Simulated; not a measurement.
# HfO2: what the fields show

```cif
data_structure
_symmetry_space_group_name_H-M 'P 1'
_symmetry_Int_Tables_number 1
_cell_length_a 5.1150
_cell_length_b 5.1150
_cell_length_c 5.1150
_cell_angle_alpha 90.000
_cell_angle_beta 90.000
_cell_angle_gamma 90.000
_cell_volume 133.82
loop_
_atom_site_label
_atom_site_type_symbol
_atom_site_fract_x
_atom_site_fract_y
_atom_site_fract_z
_atom_site_occupancy
Hf1 Hf 0.00000 0.00000 0.00000 1
Hf2 Hf 0.50000 0.50000 0.00000 1
Hf3 Hf 0.50000 0.00000 0.50000 1
Hf4 Hf 0.00000 0.50000 0.50000 1
O1 O 0.75000 0.25000 0.25000 1
O2 O 0.25000 0.75000 0.25000 1
O3 O 0.25000 0.25000 0.75000 1
O4 O 0.75000 0.75000 0.75000 1
O5 O 0.25000 0.25000 0.25000 1
O6 O 0.75000 0.75000 0.25000 1
O7 O 0.75000 0.25000 0.75000 1
O8 O 0.25000 0.75000 0.75000 1
```

Space group Fm-3m; computed pressure about −2 GPa in this cell.

Method: Kohn-Sham DFT of a periodic cell, PBE, built-in PAW.

The density is the valence pseudo-density of a PAW calculation; it isn't the true density close to the nuclei.

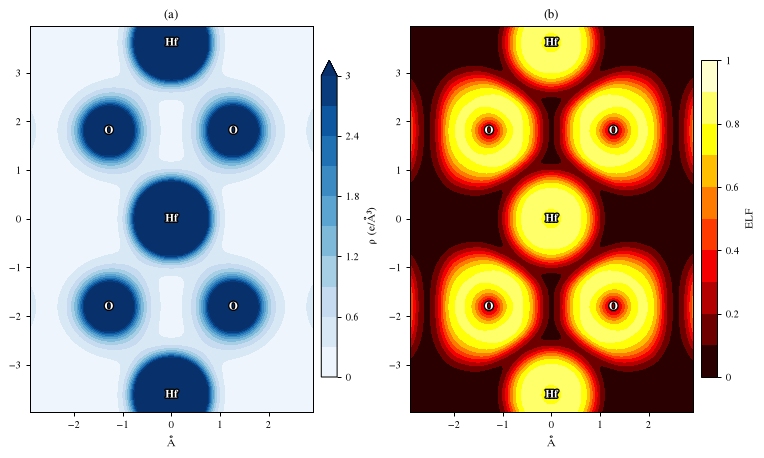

Figure 1. (a) valence electron density; (b) electron localisation function on the (011) plane of the conventional cell.

**What does the map show?**

- The plane passes through Hf and O nuclei.
- Hf–O (2.21 Å): the density is about 0.55 e/Å³ at the midpoint; the ELF peaks at about 0.85 in the valence shell of O, 0.6 Å from its nucleus, and drops to about 0.15 between the two atoms; no localised pair shows between them.
- Between the atoms the lowest density in this plane is 0.02 e/Å³.
- The features right at Hf lie inside the PAW spheres, where the map follows smoothed inner orbitals and isn't to be read closely.

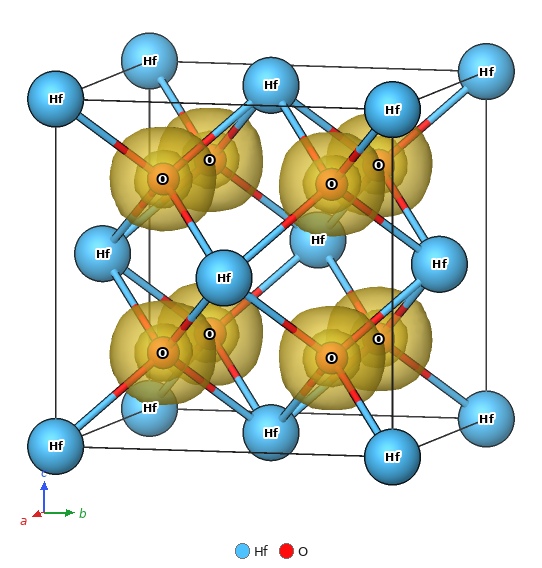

Figure 2. Isosurface of the electron localisation function at 0.75 (yellow), seen slightly off an axis. Core shells and regions of very low density are left out. Sticks mark near contacts.

**Describe the localisation domains.**

At this value the surface marks out eight regions wrapped around O (the valence shell of each), counted in one cell of 12 atoms. Regions shared between cells count once.

**Does the calculation give a band gap?**

It is gapped, with a Kohn–Sham gap of 3.8 eV on the k-point mesh, an upper bound to the gap of this method.

Run time: the PBE single point behind this (3 atoms in its input) needed 0.63 s of wall time on 2 threads of Intel Xeon 6975P-C (Granite Rapids), with a peak memory of 0.37 GiB. Command: `dft run input.yaml --threads 2 --pin off --max-ram 5632MiB --backend cpu --events-out ev --progress --plain --runs-dir out`. The host was shared, so the time is rough. The program was a development build.
